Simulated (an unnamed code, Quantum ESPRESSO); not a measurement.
**Ga2O3 (corundum): bulk modulus from a few volumes**

How stiff is corundum Ga2O3 under hydrostatic load? Each row relaxes cell and atoms at a set pressure. The phase is followed to these pressures whether or not it stays the stable one.

Calculated with the unnamed code, PBEsol, PAW files of the set soft_1, cutoff 600 eV, Fermi–Dirac smearing 0.02 eV, k-mesh 7×7×7, no spin polarisation, no spin-orbit coupling.

Reference cell, relaxed at zero pressure with PBEsol (R-3c): a = 5.3325 Å, b = 5.3325 Å, c = 5.3325 Å, α = 55.93°, β = 55.93°, γ = 55.93°.

```csv
atom,x,y,z
Ga,0.8557,0.8557,0.8557
Ga,0.6443,0.6443,0.6443
Ga,0.1443,0.1443,0.1443
Ga,0.3557,0.3557,0.3557
O,0.0528,0.4472,0.7500
O,0.7500,0.0528,0.4472
O,0.4472,0.7500,0.0528
O,0.9472,0.5528,0.2500
O,0.2500,0.9472,0.5528
O,0.5528,0.2500,0.9472
```

| V (Å³/atom) | V/V0 | P (GPa) | E − E0 (meV/atom) |
| --- | --- | --- | --- |
| 9.5001 | 0.9784 | 4.998 | 3.2 |
| 9.3127 | 0.9591 | 9.993 | 11.9 |
| 9.1429 | 0.9416 | 14.989 | 25.1 |
| 8.9878 | 0.9256 | 19.987 | 42.0 |
| 8.7121 | 0.8973 | 30.003 | 84.8 |

V0 = 9.7098 Å³ an atom, where the residual pressure P0 is −0.006 GPa. **Question.** Fit the Birch–Murnaghan law and give the pressure and the energy at V = 9.8968 Å³ an atom, a row left out above.

With the Eulerian strain f = ½[(V0/V)^(2/3) − 1] and F = (P − P0)/[3f(1 + 2f)^(5/2)], the third-order law is the line F = B0 + (3/2) B0 (B′ − 4) f.

```
      f  F (GPa)
0.03748   222.77
0.02643   221.68
0.02046   220.99
0.01411   220.27
0.00733   219.40
```

A straight line through the 5 rows: the means are 0.02116 for f and 221.02 for F, Σ(Δx)² = 0.0005356 and ΣΔxΔy = 0.05975, so the slope is 0.05975/0.0005356 = 111.56 and the intercept 221.02 − (111.56)(0.02116) = 218.66.

Hence B0 = 218.7 GPa and B′ = 4 + (111.6)/(1.5 × 218.7) = 4.34. For the withheld volume f = −0.00632, F = 217.96 GPa and P = −4.01 GPa, an extrapolation past the fitted rows. The run itself gives −4.00 GPa, so the estimate misses by 0.01 GPa, a rounding's worth.

Integrating the same law gives E − E0 = (9/2) B0 V0 f²[1 + (B′ − 4) f] + P0(V0 − V), with 1 GPa Å³ = 6.2415 meV: 2.4 meV an atom. The run itself gives 2.4 meV, so the estimate misses by 0.0 meV, a rounding's worth.

The same fit over all rows at other levels or in other programs gives B0 = 220 GPa with PBEsol (Quantum ESPRESSO, GBRV) and 218 GPa with PBEsol (Quantum ESPRESSO, PseudoDojo).

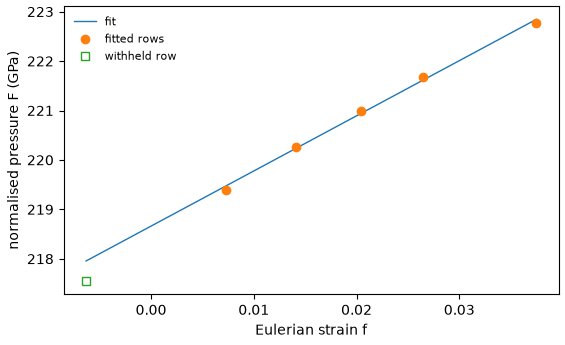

The fitted law, the rows behind it and the withheld row.

Measured cost of this study's runs, whether or not they are used above (PBEsol, Ga2O3, 10 atoms, k-mesh 7×7×7), on shared hosts:

| program | run | cutoff | hardware | runs | wall time |
| --- | --- | --- | --- | --- | --- |
| unnamed code | cell relaxation | 600 eV | 4 threads of Intel Xeon 6975P-C (Granite Rapids) | 1 | 19 s |
| unnamed code | cell relaxation and bands | 600 eV | 4 threads of Intel Xeon 6975P-C (Granite Rapids) | 4 | 10 to 22 s each |
| unnamed code | cell relaxation and bands | 600 eV | 4 threads of Arm Neoverse V2 | 3 | 35 to 40 s each |

[Logs are printed without paths, hosts, clocks, repeated set-up lines and the standing remarks that a program may print on its own settings, such as how far it seeks lower states.]

[This study's Quantum ESPRESSO runs used version 7.5.]
